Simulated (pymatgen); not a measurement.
# Powder pattern of CrBr₂

CrBr₂ is monoclinic, space group C2/m (No. 12). The X-ray powder pattern was calculated from the crystal structure from 10° to 65° for Co Kα₁ radiation (1.7890 Å) (kinematic theory, neutral, spherical atoms, the atoms at rest). Lines under 1 % of the strongest are left out.

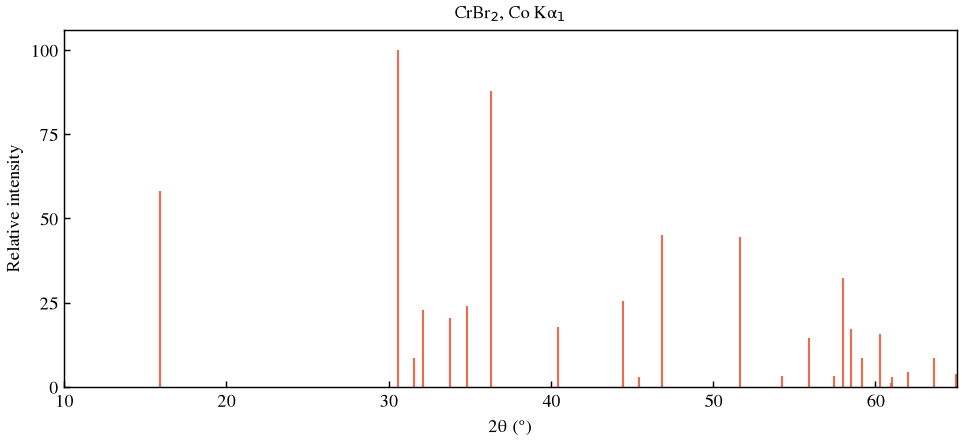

**What d belongs to the highest line, at 2θ = 30.57°?** d = λ / (2 sin θ) = 1.7890 / (2 × sin 15.285°) = 3.393 Å; the planes are (201̄).

**Where would the line at 15.90° stand with Cr Kα radiation (2.291 Å)?** The spacing stays at 6.466 Å, so sin θ = 2.291 / (2 × 6.466) = 0.1772 and 2θ = 20.4°.

Cost of the run (pymatgen, X-ray powder pattern, CrBr2): 1.2 s of wall time on 1 thread of AMD EPYC 9R45 (Zen 5), shared host.
